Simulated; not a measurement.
# AgI: valence photoemission at five photon energies

AgI, hexagonal, space group P6₃mc (No. 186); a = 4.590 Å and c = 7.520 Å. A PBE calculation by the program (a plane-wave cutoff of 420 eV and 6 × 6 × 4 k-points); the density of states was taken on 12 × 12 × 6 k-points. Each shell's density of states is weighted with its atomic cross section and its angular factor (unpolarised light, analyser at 60°) and broadened (Gaussian of 0.6 eV, Lorentzian of 0.05 eV).

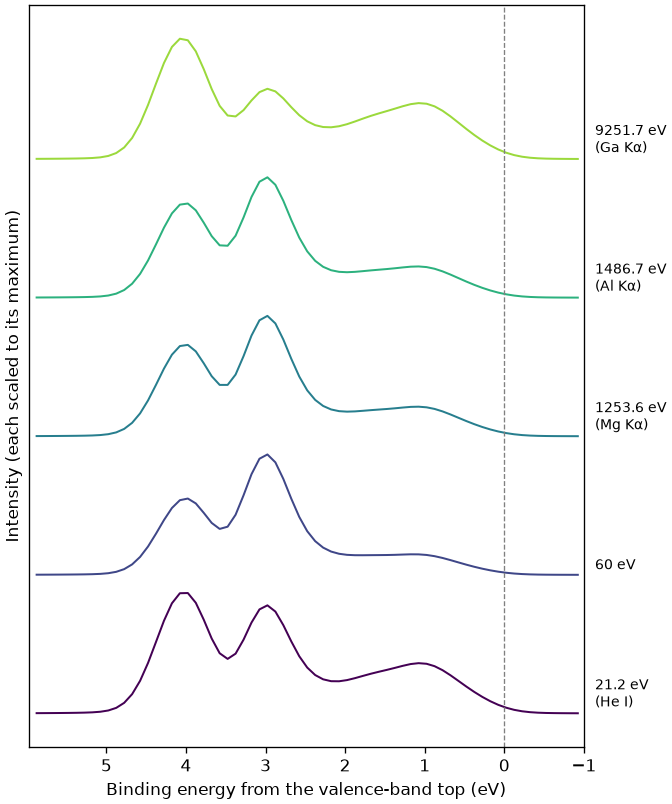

Shares of the plotted intensity:

| photon energy | Ag 4d (%) | I 5p (%) |
| --- | --- | --- |
| 21.2 eV (He I) | 61 | 39 |
| 60 eV | 98 | 2 |
| 1253.6 eV (Mg Kα) | 85 | 15 |
| 1486.7 eV (Al Kα) | 83 | 17 |
| 9251.7 eV (Ga Kα) | 39 | 56 |

The strongest peak in the plot lies at 4.0 eV for 21.2 eV photons and at 3.0 eV for 60 eV photons. I 5p gives 39 % of the plotted intensity at 21.2 eV and 56 % at 9251.7 eV. The share of I 5p dips to 2 % at 60 eV. Another strong line lies outside the plot: I 5s at 12.5 eV (with 9251.7 eV photons).

Measured spectra hold satellites and a background too, and their peaks are shifted by self-energy effects. Spin–orbit coupling is left out; with I it would split and shift some states.

Cost of the run (SCF, bands and DOS, PBE, AgI, 4 atoms, k-mesh 6×6×4, cutoff 420 eV, dense mesh 12×12×6): 8.3 s of wall time on 4 threads of AMD EPYC 9B45 (Zen 5), shared host.
